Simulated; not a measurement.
# C2H3Cl2F: one molecule under many settings, part 2 of 2

Gaussian basis; the settings change from run to run.

## Step 6: revPBE/aug-pcseg-2

Set apart from the defaults: charge -1, multiplicity 2, restricted open-shell orbitals, finite nuclei, D4 dispersion, relativity set to none.

in.yaml reads:

```yaml
crystal:
  periodic: [false, false, false]
  atoms:
    - {symbol: C, position_ang: [-0.133495, -0.505921, 0.646302]}
    - {symbol: C, position_ang: [0.199363, 0.391297, -0.511326]}
    - {symbol: F, position_ang: [1.523611, 0.643229, -0.537444]}
    - {symbol: Cl, position_ang: [-0.232411, -0.372676, -2.055900]}
    - {symbol: Cl, position_ang: [-0.641135, 1.950217, -0.373038]}
    - {symbol: H, position_ang: [0.163395, -0.011829, 1.571994]}
    - {symbol: H, position_ang: [0.414921, -1.441984, 0.535870]}
    - {symbol: H, position_ang: [-1.202149, -0.709330, 0.667643]}
basis:
  gaussian: {orbitals: aug-pcseg-2, nuclear_model: gaussian}
total_charge: -1
magnetization: {spin_polarized: false, initial_magnetization: 1}
hamiltonian: {xc: {name: revPBE}, dispersion: d4, pseudopotentials: {relativity: none}}
output: {forces: true}
```

On the command line:

```console
dft run in.yaml --threads 4 --pin off --events-out ev --progress --plain --max-ram 10444MiB
```

Log (excerpt; [...] marks lines left out):

```text
Functional definition: revPBE
  name "revPBE"
  cite "Zhang & Yang, Phys. Rev. Lett. 80, 890 (1998) doi:10.1103/PhysRevLett.80.890"
  cite "Perdew, Burke & Ernzerhof, Phys. Rev. Lett. 77, 3865 (1996) doi:10.1103/PhysRevLett.77.3865"
[...]
1428 factors; their error is unknown
[...]
mean field -29882.11908793 eV, -1098.1476216536 hartree, gradient 8.5e-6 eV, S^2 0.750000; 12 other end points of the search recorded, 0 dependent functions left out
[...]
reference -29882.11913376 eV, -1098.1476233377 hartree; 30, 29 occupied and 277, 278 virtual orbitals, 1428 factors
Total energy: -29882.84752041 eV, -1098.1743910535 hartree
Atom 0 at    -0.133495    -0.505921     0.646302 Å, force    -0.086604    -0.068218     0.073127 eV/Å
Atom 1 at     0.199363     0.391297    -0.511326 Å, force    -0.273796    -0.430634     0.528071 eV/Å
Atom 2 at     1.523611     0.643229    -0.537444 Å, force     1.242396     0.226343    -0.010742 eV/Å
Atom 3 at    -0.232411    -0.372676    -2.055900 Å, force    -0.275483    -0.626375    -1.112560 eV/Å
Atom 4 at    -0.641135     1.950217    -0.373038 Å, force    -0.588507     1.152696     0.176259 eV/Å
Atom 5 at     0.163395    -0.011829     1.571994 Å, force     0.063364     0.079858     0.277841 eV/Å
Atom 6 at     0.414921    -1.441984     0.535870 Å, force     0.124470    -0.267320     0.026423 eV/Å
Atom 7 at    -1.202149    -0.709330     0.667643 Å, force    -0.205841    -0.066350     0.041581 eV/Å
Dipole moment:     0.110317     1.334409    -1.815139 e Å
```

Run time: 20 s. Hardware: 4 threads of Intel Xeon 6975P-C, shared host; peak memory 1.5 GiB.

Largest force 1.306 eV/Å.

## Step 7: LC-wPBE/6-31++G**

Set apart from the defaults: atoms shaken by 0.08 Å.

in.yaml reads:

```yaml
crystal:
  periodic: [false, false, false]
  atoms:
    - {symbol: C, position_ang: [-0.092014, -0.575627, 0.706290]}
    - {symbol: C, position_ang: [0.204766, 0.428437, -0.521504]}
    - {symbol: F, position_ang: [1.579891, 0.416474, -0.481029]}
    - {symbol: Cl, position_ang: [-0.165910, -0.379765, -2.133638]}
    - {symbol: Cl, position_ang: [-0.564261, 1.928019, -0.449644]}
    - {symbol: H, position_ang: [0.155393, -0.008494, 1.596758]}
    - {symbol: H, position_ang: [0.433454, -1.457144, 0.723886]}
    - {symbol: H, position_ang: [-1.282613, -0.694702, 0.658568]}
basis:
  gaussian: {orbitals: "6-31++G**"}
hamiltonian: {xc: {name: LC-wPBE}}
```

Launched as before.

Log (excerpt; [...] marks lines left out):

```text
Functional definition: LC-wPBE
  name "LC-wPBE"
  cite "Vydrov & Scuseria, J. Chem. Phys. 125, 234109 (2006) doi:10.1063/1.2409292"
  cite "Heyd & Scuseria, J. Chem. Phys. 120, 7274 (2004) doi:10.1063/1.1668634"
  cite "Ernzerhof & Perdew, J. Chem. Phys. 109, 3313 (1998) doi:10.1063/1.476928"
  cite "Perdew, Burke & Ernzerhof, Phys. Rev. Lett. 77, 3865 (1996) doi:10.1103/PhysRevLett.77.3865"
  parent pbe
[...]
1208 factors; their error is unknown
402 factors; integrals over basis functions are off by at most 2.5e-5 eV
[...]
mean field -29874.09360676 eV, -1097.8526906604 hartree, gradient 5.0e-5 eV, S^2 0.000000; 0 other end points of the search recorded, 0 dependent functions left out
reference -29874.09360677 eV, -1097.8526906608 hartree; 29, 29 occupied and 92, 92 virtual orbitals, 1208 factors
Total energy: -29874.09360677 eV, -1097.8526906608 hartree
```

Wall time 0.75 s (4 threads of Intel Xeon 6975P-C, shared host).

## Step 8: revPBE/def2-mTZVPP

Options: atoms shaken by 0.03 Å.

in.yaml reads:

```yaml
crystal:
  periodic: [false, false, false]
  atoms:
    - {symbol: C, position_ang: [-0.102143, -0.609601, 0.684771]}
    - {symbol: C, position_ang: [0.217645, 0.442641, -0.497348]}
    - {symbol: F, position_ang: [1.536689, 0.679343, -0.546795]}
    - {symbol: Cl, position_ang: [-0.237629, -0.365681, -2.035749]}
    - {symbol: Cl, position_ang: [-0.629619, 1.981733, -0.372751]}
    - {symbol: H, position_ang: [0.113937, -0.037128, 1.571987]}
    - {symbol: H, position_ang: [0.439253, -1.409179, 0.496762]}
    - {symbol: H, position_ang: [-1.182532, -0.738248, 0.712745]}
basis:
  gaussian: {orbitals: def2-mTZVPP}
hamiltonian: {xc: {name: revPBE}}
output: {forces: true}
```

The command is unchanged.

Log (excerpt; [...] marks lines left out):

```text
Functional definition: revPBE
  name "revPBE"
  cite "Zhang & Yang, Phys. Rev. Lett. 80, 890 (1998) doi:10.1103/PhysRevLett.80.890"
  cite "Perdew, Burke & Ernzerhof, Phys. Rev. Lett. 77, 3865 (1996) doi:10.1103/PhysRevLett.77.3865"
[...]
1218 factors; their error is unknown
[...]
mean field -29880.92901575 eV, -1098.1038873075 hartree, gradient 2.0e-5 eV, S^2 0.000000; 0 other end points of the search recorded, 0 dependent functions left out
[...]
reference -29880.92905595 eV, -1098.1038887849 hartree; 29, 29 occupied and 102, 102 virtual orbitals, 1218 factors
Total energy: -29880.92905595 eV, -1098.1038887849 hartree
Atom 0 at    -0.102143    -0.609601     0.684771 Å, force    -2.760864     6.220628    -0.610746 eV/Å
Atom 1 at     0.217645     0.442641    -0.497348 Å, force    -0.799547    -2.109893     0.949457 eV/Å
Atom 2 at     1.536689     0.679343    -0.546795 Å, force     1.136952     0.274739     0.122430 eV/Å
Atom 3 at    -0.237629    -0.365681    -2.035749 Å, force    -0.187690    -0.254056    -0.824370 eV/Å
Atom 4 at    -0.629619     1.981733    -0.372751 Å, force    -0.452822     0.714156     0.313569 eV/Å
Atom 5 at     0.113937    -0.037128     1.571987 Å, force     0.627105    -0.124014     0.869839 eV/Å
Atom 6 at     0.439253    -1.409179     0.496762 Å, force     2.663836    -4.220266    -0.580231 eV/Å
Atom 7 at    -1.182532    -0.738248     0.712745 Å, force    -0.226971    -0.501294    -0.239947 eV/Å
Dipole moment:    -0.088090    -0.188507     0.327559 e Å
```

It took 0.65 s on 4 threads of Intel Xeon 6975P-C, shared host.

Largest force 6.833 eV/Å, dipole 1.86 D.

## Step 9: wB97M-V/def2-TZVPD

Options: density fitting with cc-pVTZ-jkfit, the search for lower states set to off.

in.yaml reads:

```yaml
crystal:
  periodic: [false, false, false]
  atoms:
    - {symbol: C, position_ang: [-0.133495, -0.505921, 0.646302]}
    - {symbol: C, position_ang: [0.199363, 0.391297, -0.511326]}
    - {symbol: F, position_ang: [1.523611, 0.643229, -0.537444]}
    - {symbol: Cl, position_ang: [-0.232411, -0.372676, -2.055900]}
    - {symbol: Cl, position_ang: [-0.641135, 1.950217, -0.373038]}
    - {symbol: H, position_ang: [0.163395, -0.011829, 1.571994]}
    - {symbol: H, position_ang: [0.414921, -1.441984, 0.535870]}
    - {symbol: H, position_ang: [-1.202149, -0.709330, 0.667643]}
basis:
  gaussian: {orbitals: def2-TZVPD, fitting: {mean_field: cc-pVTZ-jkfit}}
hamiltonian: {xc: {name: wB97M-V}}
scf: {lower_state_search: off}
```

Launched as before.

Log (excerpt; [...] marks lines left out):

```text
Functional definition: wB97M-V
  name "wB97M-V"
  cite "Mardirossian & Head-Gordon, J. Chem. Phys. 144, 214110 (2016) doi:10.1063/1.4952647"
  cite "Becke, J. Chem. Phys. 107, 8554 (1997) doi:10.1063/1.475007"
  cite "Vydrov & Van Voorhis, J. Chem. Phys. 133, 244103 (2010) doi:10.1063/1.3521275"
  # Of w^i u^j: cxij and so on, Table III.
[...]
  gx(w, u) = 1 - cx + cx01*u + cx10*w
  gss(w, u) = css00 + css04*u^4 + css10*w + css20*w^2 + css43*w^4*u^3
  gos(w, u) = cos00 + cos10*w + (cos20 + cos21*u)*w^2 + (cos60 + cos61*u)*w^6
[...]
      + integral(e_c_pw_mod_opposite_spin*gos(b97_w_opposite, b97_u_opposite)) + vv10(b, c)
[...]
569 factors; integrals over basis functions are off by at most 8.3e-1 eV
569 factors; integrals over basis functions are off by at most 2.7e-3 eV
[...]
mean field -29885.21163178 eV, -1098.2612705441 hartree, gradient 4.6e-6 eV, S^2 0.000000; 0 other end points of the search recorded, 0 dependent functions left out
reference -29885.21171431 eV, -1098.2612735769 hartree; 29, 29 occupied and 204, 204 virtual orbitals, 569 factors
Total energy: -29885.21171431 eV, -1098.2612735769 hartree
Checks for a lower state left out: stability, starts, cluster_reference, orbital_swaps, neighbouring_geometries, increment
```

It took 2.4 s on 4 threads of Intel Xeon 6975P-C, shared host; peak memory 0.55 GiB.

## Step 10: CAM-B3LYP/pcseg-2

Options: charge -1, multiplicity 2, coordinates scaled by 1.25, density fitting with cc-pVTZ-jkfit, D3(BJ) with three-body dispersion.

in.yaml reads:

```yaml
crystal:
  periodic: [false, false, false]
  atoms:
    - {symbol: C, position_ang: [-0.166869, -0.632401, 0.807877]}
    - {symbol: C, position_ang: [0.249204, 0.489121, -0.639157]}
    - {symbol: F, position_ang: [1.904513, 0.804036, -0.671805]}
    - {symbol: Cl, position_ang: [-0.290514, -0.465846, -2.569875]}
    - {symbol: Cl, position_ang: [-0.801419, 2.437771, -0.466298]}
    - {symbol: H, position_ang: [0.204244, -0.014787, 1.964992]}
    - {symbol: H, position_ang: [0.518652, -1.802480, 0.669837]}
    - {symbol: H, position_ang: [-1.502686, -0.886663, 0.834554]}
basis:
  gaussian: {orbitals: pcseg-2, fitting: {mean_field: cc-pVTZ-jkfit}}
total_charge: -1
magnetization: {spin_polarized: true, initial_magnetization: 1}
hamiltonian: {xc: {name: CAM-B3LYP}, dispersion: d3bjatm}
```

Launched as before.

Log (excerpt; [...] marks lines left out):

```text
Functional definition: CAM-B3LYP
  name "CAM-B3LYP"
  cite "Yanai, Tew & Handy, Chem. Phys. Lett. 393, 51 (2004) doi:10.1016/j.cplett.2004.06.011"
  cite "Iikura, Tsuneda, Yanai & Hirao, J. Chem. Phys. 115, 3540 (2001) doi:10.1063/1.1383587"
  cite "Becke, Phys. Rev. A 38, 3098 (1988) doi:10.1103/PhysRevA.38.3098"
  cite "Lee, Yang & Parr, Phys. Rev. B 37, 785 (1988) doi:10.1103/PhysRevB.37.785"
  cite "Vosko, Wilk & Nusair, Can. J. Phys. 58, 1200 (1980) doi:10.1139/p80-159"
[...]
  # Exact exchange under (alpha + beta erf(omega r))/r, Becke's under what is left of 1/r.
[...]
569 factors; integrals over basis functions are off by at most 9.4e-1 eV
569 factors; integrals over basis functions are off by at most 7.3e-6 eV
[...]
mean field -29882.64127245 eV, -1098.1668115809 hartree, gradient 7.0e-5 eV, S^2 0.765337; 0 other end points of the search recorded, 0 dependent functions left out
reference -29882.64141845 eV, -1098.1668169463 hartree; 30, 29 occupied and 170, 171 virtual orbitals, 569 factors
Total energy: -29882.78778188 eV, -1098.1721957029 hartree
```

Run time: 2.5 s. Hardware: 4 threads of Intel Xeon 6975P-C, shared host; peak memory 0.64 GiB.

⟨S²⟩ 0.765.

## Step 11: All runs side by side

```csv
level,charge,multiplicity,geometry,functions,energy (eV),time
wB97X/aug-cc-pVTZ,1,2,relaxed,307,-29946.094,38 s
HSE06/def2-TZVP,0,1,shaken,185,-29871.572,1.4 s
CAM-B3LYP/aug-pcseg-2,0,1,scaled,307,-29885.232,5.5 s
LC-wPBE/def2-TZVP,0,1,shaken,185,-29860.635,0.95 s
revPBE/aug-pcseg-2,-1,2,relaxed,307,-29882.848,20 s
LC-wPBE/6-31++G**,0,1,shaken,121,-29874.094,0.75 s
revPBE/def2-mTZVPP,0,1,shaken,131,-29880.929,0.65 s
wB97M-V/def2-TZVPD,0,1,relaxed,233,-29885.212,2.4 s
CAM-B3LYP/pcseg-2,-1,2,scaled,200,-29882.788,2.5 s
```

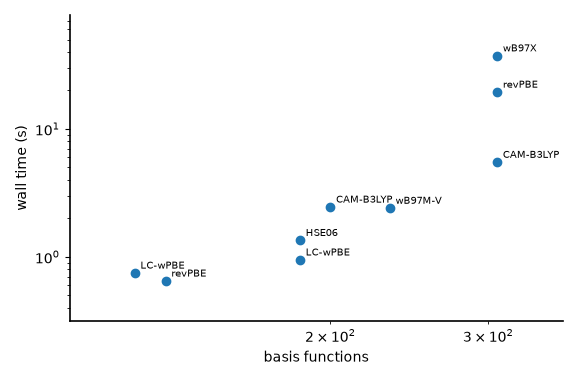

Wall time against the number of basis functions (shared host).

## Step 12: Summary of results

The summary covers parts 1 to 2.

```
quantity                       value
    runs                           9
quickest  revPBE/def2-mTZVPP, 0.65 s
 slowest     wB97X/aug-cc-pVTZ, 38 s
```

**Reading.** The runs differ in state or geometry as well as level, so their energies can't be set against each other. Run time spans a factor of 58, from revPBE/def2-mTZVPP to wB97X/aug-cc-pVTZ. The jobs differ in tasks and options as well as level.
